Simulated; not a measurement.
**Tc of YbAl3 (Pm-3m) from its phonons**

Wanted: λ, ω_log and Tc of YbAl3 (Pm-3m). The cell shown first is a relaxed one, from steps not shown here.

Main program and level: unnamed code; DFT PBEsol, scalar-relativistic, plane waves, PAW.

**1. The cell after earlier relaxation steps**

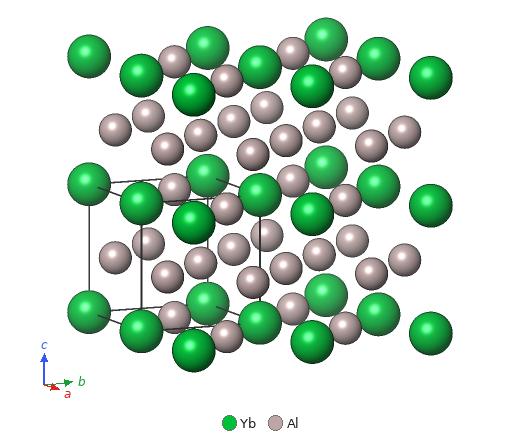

Start, viewed slightly off an axis; ytterbium green, aluminium light grey. 2×2×2 cells are drawn. Some periodic images of atoms are drawn too.

**2. Coupling and resistivity: q 2×2×2, k 6×6×6, scattering 8×8×8**

The run that gives the couplings also evaluates McMillan's and Allen and Dynes's formulas and, where asked, the Eliashberg equations, over a range of μ*.

The input, input.yaml:

```yaml
crystal:
  lattice:
    - [4.1794522248, 0.0, 0.0]
    - [0.0, 4.1794522248, 0.0]
    - [0.0, 0.0, 4.1794522248]
  atoms:
    - { symbol: Yb, position: [0.0, 0.0, 0.0] }
    - { symbol: Al, position: [0.0, 0.5, 0.5] }
    - { symbol: Al, position: [0.5, 0.5, 0.0] }
    - { symbol: Al, position: [0.5, 0.0, 0.5] }
kpoints:
  mp_grid: { grid: [6, 6, 6] }
hamiltonian:
  xc: pbesol
scf:
  occupations: { method: methfessel_paxton, width: 0.2 }
output:
  eigenvalues: true
phonons:
  method: dfpt
  qmesh: [2, 2, 2]
  temperatures: { t_max: 1000, t_step: 50 }
  qpath:
    path:
      - [[0.0, 0.0, 0.0], [0.0, 0.5, 0.0], [0.5, 0.5, 0.0], [0.0, 0.0, 0.0], [0.5, 0.5, 0.5], [0.0, 0.5, 0.0]]
      - [[0.5, 0.5, 0.5], [0.5, 0.5, 0.0]]
    npoints: 10
  electrical_resistivity:
    mesh: [8, 8, 8]
    temperatures: [20.0, 50.0, 80.0, 100.0, 150.0, 200.0, 273.0, 300.0, 400.0, 500.0, 600.0, 800.0]
  superconductivity: { mesh: [8, 8, 8] }
```

Command:

```bash
dft run input.yaml --threads 8 --pin off --max-ram 16384MiB --backend cpu --events-out ev --progress --plain --runs-dir out
```

Numbers of over 12 decimals in the logs are rounded to 6 here.

Log:

```text
Engine: dft, aarch64-unknown-linux-gnu
Pseudopotentials: kind: paw
Pseudopotential: Yb, paw, valence charge 24, recommended cutoff 420 eV (normal), Yb.paw
Pseudopotential: Al, paw, valence charge 3, recommended cutoff 420 eV (normal), Al.paw
Functional definition: PBEsol
  exchange = pbesol_x
  correlation = pbesol_c
Crystal: 4 atoms, lattice volume = 73.006 Å³
Basis set: ecut = 420 eV, 1365 PW (Γ), exchange–correlation on 60×60×60 points (8 copies of the dense FFT grid, shifted against one another)
Bands: 21, of which v1, the nominal top of the filled ones, is band 17 counted from 1 (16 counted from 0)
Symmetry: 48 space group operations
k-points: 20 of 216
Non-local potential: Yb, projectors of the file, l = 0: 3, l = 1: 2, l = 2: 2, l = 3: 3
Non-local potential: Al, projectors of the file, l = 0: 2, l = 1: 2, l = 2: 1
PAW form: soft (Blöchl's): semilocal exchange-correlation on the pseudo side does not see the compensation charge
PAW frozen core: Yb, regenerated for the run's functional, and the local potential with it (the file was generated under x = pbe(κ = 0.804, μ = 0.219515), c = pbe(β = 0.066725))
PAW frozen core: Al, regenerated for the run's functional, and the local potential with it (the file was generated under x = pbe(κ = 0.804, μ = 0.219515), c = pbe(β = 0.066725))
PAW one-centre angular grid: Yb, 590 points (default); XC on 64 Gauss nodes
PAW one-centre angular grid: Al, 110 points (default); XC on 64 Gauss nodes
Initial density: superposition of atomic densities (chi_scale 0.1, normalization cell)
Initial wavefunctions: pseudopotential atomic-orbital guess
Functional: x = pbesol(κ = 0.804, μ = 0.123457), c = pbesol(β = 0.046)
SCF iter   1: F=—  HF=-15252.669308 eV  |F-HF|=—  |Δ(HF+E_count)|=         —  Δρ=1.74e-1  dr2=1.91e1  ethr=3.10e-3  ⟨swp⟩=5.8  Hψ=2129  notcnv=0
preconditioner: auto → Kerker (q_TF=auto, 2.390 Å⁻¹)  [metal: Δε(μ)=0.005 eV  Ē_g=8.172 eV  σ=0.200 eV  W_gap=0.02  n_scr=18 (ndim 8)  ℏωp=24.2 eV  f_vac=0.000  D(μ)=17.11/eV (n_scr^D=340)]
SCF iter   2: F=—  HF=-15251.860631 eV  |F-HF|=—  |Δ(HF+E_count)|=   8.09e-1  S|Δr|=    0.00e0  Δρ=7.11e-2  dr2=3.27e0  ethr=3.10e-3  ⟨swp⟩=2.5  Hψ=795  notcnv=0
SCF iter   3: F=—  HF=-15251.652739 eV  |F-HF|=—  |Δ(HF+E_count)|=   2.08e-1  S|Δr|=    0.00e0  Δρ=9.51e-3  dr2=7.66e-2  ethr=3.10e-3  ⟨swp⟩=1.8  Hψ=475  notcnv=0
SCF iter   4: F=—  HF=-15251.636947 eV  |F-HF|=—  |Δ(HF+E_count)|=   1.58e-2  S|Δr|=    0.00e0  Δρ=1.29e-3  dr2=1.24e-3  ethr=2.32e-4  ⟨swp⟩=2.0  Hψ=897  notcnv=0
SCF iter   5: F=—  HF=-15251.636541 eV  |F-HF|=—  |Δ(HF+E_count)|=   4.05e-4  S|Δr|=    0.00e0  Δρ=1.08e-3  dr2=8.38e-4  ethr=3.76e-6  ⟨swp⟩=2.0  Hψ=760  notcnv=0
SCF iter   6: F=—  HF=-15251.635928 eV  |F-HF|=—  |Δ(HF+E_count)|=   6.14e-4  S|Δr|=    0.00e0  Δρ=2.81e-4  dr2=4.79e-5  ethr=2.54e-6  ⟨swp⟩=2.0  Hψ=668  notcnv=0
SCF iter   7: F=—  HF=-15251.635992 eV  |F-HF|=—  |Δ(HF+E_count)|=   6.41e-5  S|Δr|=    0.00e0  Δρ=1.97e-4  dr2=3.11e-5  ethr=1.45e-7  ⟨swp⟩=2.4  Hψ=769  notcnv=0
SCF iter   8: F=—  HF=-15251.635987 eV  |F-HF|=—  |Δ(HF+E_count)|=   4.51e-6  S|Δr|=    0.00e0  Δρ=7.30e-5  dr2=4.03e-6  ethr=9.42e-8  ⟨swp⟩=2.0  Hψ=605  notcnv=0
SCF iter   9: F=—  HF=-15251.635987 eV  |F-HF|=—  |Δ(HF+E_count)|=   9.07e-8  S|Δr|=    0.00e0  Δρ=1.47e-5  dr2=2.28e-7  ethr=1.22e-8  ⟨swp⟩=1.6  Hψ=430  notcnv=0
SCF iter  10: F=—  HF=-15251.635987 eV  |F-HF|=—  |Δ(HF+E_count)|=   5.66e-8  S|Δr|=    0.00e0  Δρ=9.32e-7  dr2=4.84e-10  ethr=6.91e-10  ⟨swp⟩=2.2  Hψ=705  notcnv=0
[...]
SCF 1 converged in 12 iterations: F = -15251.635987 eV  dr2 = 1.44e-12
  greatest PAW one-centre occupation: 0.997 electrons in one spin orbital (limit 2), on the Yb atom at site 0 (counted from 0), in its partial waves of l = 0
phonons: the bands overlap, so this run is a metal and interpolates without the dipole-dipole term. If the crystal is really an insulator or semiconductor, its LO-TO splitting is missing
NSCF: frozen V_eff on 20 k-points
WARN: eigensolver did not converge in 5 slots of this pass, the one above among them; of largest residual over every band (k=5): 1 band(s) unlocked (lowest unlocked band 20, counted from 0; max residual 2.86e-2 eV among the unlocked bands, 2.86e-2 eV over every band); of lowest unlocked band (k=5): band 20
NSCF: frozen V_eff on 64 k-points
DFPT response loops at q = (0, 0, 0) (fractional): preconditioner auto → Kerker (q_TF=auto, 2.390 Å⁻¹) (partly filled bands, converged f_vac=0.000); β = 1.00, the filter's whole step (`scf.mixing.beta` (0.50) is not read by the response loops under this deck's `scf.mixing.preconditioner`; to damp them name `kerker` or `kerker_dos`, under which they read `scf.mixing.beta`, and type it under 1.00, their step now; both keys bind the ground state too); Broyden in place of MSR1
NSCF: frozen V_eff on 128 k-points
DFPT response loops at q = (0, 0, -0.5) (fractional): mixed as the last ones told, above
NSCF: frozen V_eff on 128 k-points
DFPT response loops at q = (0, -0.5, -0.5) (fractional): mixed as the last ones told, above
NSCF: frozen V_eff on 128 k-points
DFPT response loops at q = (-0.5, -0.5, -0.5) (fractional): mixed as the last ones told, above
[...]
SCF iter   3: F=—  HF=-15251.652739 eV  |F-HF|=—  |Δ(HF+E_count)|=   2.08e-1  S|Δr|=    0.00e0  Δρ=9.51e-3  dr2=7.66e-2  ethr=3.10e-3  ⟨swp⟩=1.8  Hψ=475  notcnv=0
SCF iter   4: F=—  HF=-15251.636947 eV  |F-HF|=—  |Δ(HF+E_count)|=   1.58e-2  S|Δr|=    0.00e0  Δρ=1.29e-3  dr2=1.24e-3  ethr=2.32e-4  ⟨swp⟩=2.0  Hψ=897  notcnv=0
SCF iter   5: F=—  HF=-15251.636541 eV  |F-HF|=—  |Δ(HF+E_count)|=   4.05e-4  S|Δr|=    0.00e0  Δρ=1.08e-3  dr2=8.38e-4  ethr=3.76e-6  ⟨swp⟩=2.0  Hψ=760  notcnv=0
SCF iter   6: F=—  HF=-15251.635928 eV  |F-HF|=—  |Δ(HF+E_count)|=   6.14e-4  S|Δr|=    0.00e0  Δρ=2.81e-4  dr2=4.79e-5  ethr=2.54e-6  ⟨swp⟩=2.0  Hψ=668  notcnv=0
SCF iter   7: F=—  HF=-15251.635992 eV  |F-HF|=—  |Δ(HF+E_count)|=   6.41e-5  S|Δr|=    0.00e0  Δρ=1.97e-4  dr2=3.11e-5  ethr=1.45e-7  ⟨swp⟩=2.4  Hψ=769  notcnv=0
SCF iter   8: F=—  HF=-15251.635987 eV  |F-HF|=—  |Δ(HF+E_count)|=   4.51e-6  S|Δr|=    0.00e0  Δρ=7.30e-5  dr2=4.03e-6  ethr=9.42e-8  ⟨swp⟩=2.0  Hψ=605  notcnv=0
SCF iter   9: F=—  HF=-15251.635987 eV  |F-HF|=—  |Δ(HF+E_count)|=   9.07e-8  S|Δr|=    0.00e0  Δρ=1.47e-5  dr2=2.28e-7  ethr=1.22e-8  ⟨swp⟩=1.6  Hψ=430  notcnv=0
SCF iter  10: F=—  HF=-15251.635987 eV  |F-HF|=—  |Δ(HF+E_count)|=   5.66e-8  S|Δr|=    0.00e0  Δρ=9.32e-7  dr2=4.84e-10  ethr=6.91e-10  ⟨swp⟩=2.2  Hψ=705  notcnv=0
[...]
600.00      2.0487e1              no      2.0487e1      2.0487e1      2.0487e1        2.2410e1          1.9808e1
    800.00      2.7333e1              no      2.7333e1      2.7333e1      2.7333e1        2.9840e1          2.6524e1
  mean free path at 20 K (of a tensor a third of its trace): 25563 nm by what each carries, 16158 by the Fermi surface alone
  Hall coefficient in a weak field at 20 K (a third of the trace): -8.113e-10 m³/C (how far it moves between the two finest meshes is not known); by each state's relaxation time: -7.273e-10 m³/C; by a constant relaxation time: -2.235e-10 m³/C
  mean free path at 50 K (of a tensor a third of its trace): 568 nm by what each carries, 391 by the Fermi surface alone
  Hall coefficient in a weak field at 50 K (a third of the trace): -2.467e-10 m³/C (how far it moves between the two finest meshes is not known); by each state's relaxation time: -2.332e-10 m³/C; by a constant relaxation time: -2.244e-10 m³/C
  mean free path at 80 K (of a tensor a third of its trace): 150 nm by what each carries, 118 by the Fermi surface alone
  Hall coefficient in a weak field at 80 K (a third of the trace): -2.182e-10 m³/C (how far it moves between the two finest meshes is not known); by each state's relaxation time: -2.341e-10 m³/C; by a constant relaxation time: -2.244e-10 m³/C
  mean free path at 100 K (of a tensor a third of its trace): 90.3 nm by what each carries, 73.8 by the Fermi surface alone
  Hall coefficient in a weak field at 100 K (a third of the trace): -2.237e-10 m³/C (how far it moves between the two finest meshes is not known); by each state's relaxation time: -2.418e-10 m³/C; by a constant relaxation time: -2.242e-10 m³/C
  mean free path at 150 K (of a tensor a third of its trace): 42.0 nm by what each carries, 36.6 by the Fermi surface alone
  Hall coefficient in a weak field at 150 K (a third of the trace): -2.234e-10 m³/C (how far it moves between the two finest meshes is not known); by each state's relaxation time: -2.427e-10 m³/C; by a constant relaxation time: -2.241e-10 m³/C
  mean free path at 200 K (of a tensor a third of its trace): 27.5 nm by what each carries, 24.6 by the Fermi surface alone
  Hall coefficient in a weak field at 200 K (a third of the trace): -2.258e-10 m³/C (how far it moves between the two finest meshes is not known); by each state's relaxation time: -2.448e-10 m³/C; by a constant relaxation time: -2.245e-10 m³/C
  mean free path at 273 K (of a tensor a third of its trace): 18.6 nm by what each carries, 16.9 by the Fermi surface alone
  Hall coefficient in a weak field at 273 K (a third of the trace): -2.244e-10 m³/C (how far it moves between the two finest meshes is not known); by each state's relaxation time: -2.428e-10 m³/C; by a constant relaxation time: -2.267e-10 m³/C
  mean free path at 300 K (of a tensor a third of its trace): 16.7 nm by what each carries, 15.3 by the Fermi surface alone
  Hall coefficient in a weak field at 300 K (a third of the trace): -2.251e-10 m³/C (how far it moves between the two finest meshes is not known); by each state's relaxation time: -2.434e-10 m³/C; by a constant relaxation time: -2.280e-10 m³/C
  mean free path at 400 K (of a tensor a third of its trace): 12.3 nm by what each carries, 11.2 by the Fermi surface alone
  Hall coefficient in a weak field at 400 K (a third of the trace): -2.291e-10 m³/C (how far it moves between the two finest meshes is not known); by each state's relaxation time: -2.467e-10 m³/C; by a constant relaxation time: -2.353e-10 m³/C
  mean free path at 500 K (of a tensor a third of its trace): 9.73 nm by what each carries, 8.89 by the Fermi surface alone
  Hall coefficient in a weak field at 500 K (a third of the trace): -2.351e-10 m³/C (how far it moves between the two finest meshes is not known); by each state's relaxation time: -2.519e-10 m³/C; by a constant relaxation time: -2.466e-10 m³/C
  mean free path at 600 K (of a tensor a third of its trace): 8.07 nm by what each carries, 7.37 by the Fermi surface alone
  Hall coefficient in a weak field at 600 K (a third of the trace): -2.472e-10 m³/C (how far it moves between the two finest meshes is not known); by each state's relaxation time: -2.624e-10 m³/C; by a constant relaxation time: -2.611e-10 m³/C
  mean free path at 800 K (of a tensor a third of its trace): 6.07 nm by what each carries, 5.52 by the Fermi surface alone
  Hall coefficient in a weak field at 800 K (a third of the trace): -2.738e-10 m³/C (how far it moves between the two finest meshes is not known); by each state's relaxation time: -2.861e-10 m³/C; by a constant relaxation time: -2.936e-10 m³/C
  the resistivity times a path that all electrons share, by the Fermi surface of the deck's mesh alone (a third of the trace): 1.510e-15 Ω·m²
  not converged in the mesh (λ; λ_tr; the resistivity at 20 K by 40.36 %; the resistivity at 50 K by 3.69 %; the resistivity at 80 K by 23.33 %; the resistivity at 100 K by 34.69 %; the resistivity at 150 K by 51.33 %; the resistivity at 200 K by 51.06 %; the resistivity at 273 K by 57.73 %; the resistivity at 300 K by 54.97 %; the resistivity at 400 K by 53.54 %; the resistivity at 500 K by 54.90 %; the resistivity  [...]
  vibrations of 8 cells: unjudged by the run; compare a larger repeat
  the changes of the potential over all sites missed a rigid shift's by 0.00 % (the site terms' by 0.00 %)
  at the force constants' own smearing the fine mesh and the k-points of their solves give squared frequencies that differ by 2.8 % of the larger at the most, at (-0.5, -0.5, -0.5)
--- Superconductivity: potentials and phonons of a 2×2×2 supercell ---
           mesh         λ    ħω_log (meV)  μ* declared at (meV)
          8×8×8    0.1292          20.365               24.164
          4×4×4    5.9445          28.228               28.549
  λ by the species' shares of the modes' patterns: Yb 0.0434, Al 0.0858
  with the Fermi level up to 35.6 meV (the hardest mode) off, states and modes as they are: density of states 0.8527 to 4.4121 /eV of one spin and cell, λ 0.1239 to 0.9611
  transition temperature on the deck's mesh (K), isotropic and anisotropic, restricted to the Fermi surface (FSR) and over the full bandwidth (FBW), and the last with the density of states resolved in a narrower window:
        μ*   McMillan   Allen–Dynes      iso. FSR      iso. FBW    aniso. FSR    aniso. FBW  narrow window
      0.08      0.000         0.000    none_found    none_found    none_found    none_found     none_found
      0.10      0.000         0.000    none_found    none_found    none_found    none_found     none_found
      0.12          -             -    none_found    none_found    none_found    none_found     none_found
      0.13          -             -    none_found    none_found    none_found    none_found     none_found
      0.14          -             -    none_found    none_found    none_found    none_found     none_found
      0.16          -             -    none_found    none_found    none_found    none_found     none_found
      0.20          -             -    none_found    none_found    none_found    none_found     none_found
  none_found: no transition down to 0.1 K
  isotope coefficients −∂ln Tc/∂ln M under μ* = 0.13, the force constants as they are, of the isotropic transitions restricted to the Fermi surface and over the full bandwidth: Yb - and -, Al - and -
  not converged in the mesh (λ, the transition temperature): between neighbouring meshes, the two finest first, λ moves by 4500.22 % and the anisotropic transition temperature over the full bandwidth at μ* = 0.13 by (not known); converged means that the two finest part by at most 2.00 % and 5.00 %
  vibrations of 8 cells: unjudged by the run; compare a larger repeat
  the changes of the potential over all sites missed a rigid shift's by 0.00 % (the site terms' by 0.00 %)
  at the force constants' own smearing the fine mesh and the k-points of their solves give squared frequencies that differ by 2.8 % of the larger at the most, at (-0.5, -0.5, -0.5)
[key lines of the parts left out:]
SCF converged after 12 iterations
Free energy (F): -15251.635987 eV
Fermi energy:    10.184720 eV
```

Wall time 1.8 min (8 threads of Arm Neoverse V2, shared host); peak memory 3.2 GiB.

Numbers from this step:

| Item | Value |
| --- | --- |
| volume per atom | 18.25 Å³ |
| metallic on mesh | yes |
| gap on the k-mesh | 0 eV |
| zero point energy | 0.1481 eV/cell |
| share of imaginary modes in the plain interpolation between solved wavevectors | 0 |
| highest frequency, solved or plainly interpolated | 288.4 cm⁻¹ |
| Debye temperature (second moment) | 390 K |
| resistivity at 300 K | 9.879 μΩ cm |
| coupling constant λ | 0.1292 |
| density of states at the Fermi level | 0.9243 states/eV a spin and cell |
| log mean phonon energy ħω_log | 20.36 meV |
| transport coupling constant λ_tr | 0.1636, 0.1636, 0.1636 (xx, yy, zz) |
| Drude plasma energy | 4.43, 4.43, 4.43 eV (xx, yy, zz) |
| resistivity times mean free path | 15.1, 15.1, 15.1 × 10⁻¹⁶ Ω m² (xx, yy, zz) |
| second-moment phonon energy ħω₂ | 24.16 meV |

An empty cell: under 1 mK by a formula, or no transition down to the floor of the Eliashberg search. Transition temperatures:

| μ* | McMillan Tc (K) | Allen–Dynes Tc (K) |
| --- | --- | --- |
| 0.08 | - | - |
| 0.1 | - | - |
| 0.12 | - | - |
| 0.13 | - | - |
| 0.14 | - | - |
| 0.16 | - | - |
| 0.2 | - | - |

(Continued in part 2 of 2.)

[Logs are printed without paths, hosts, clocks, repeated set-up lines and the standing remarks that a program may print on its own settings, such as how far it seeks lower states.]

[Hosts, paths, dates, database ids (printed as entryN), source tags and the programs' standing remarks are cut or masked in the printed files.]
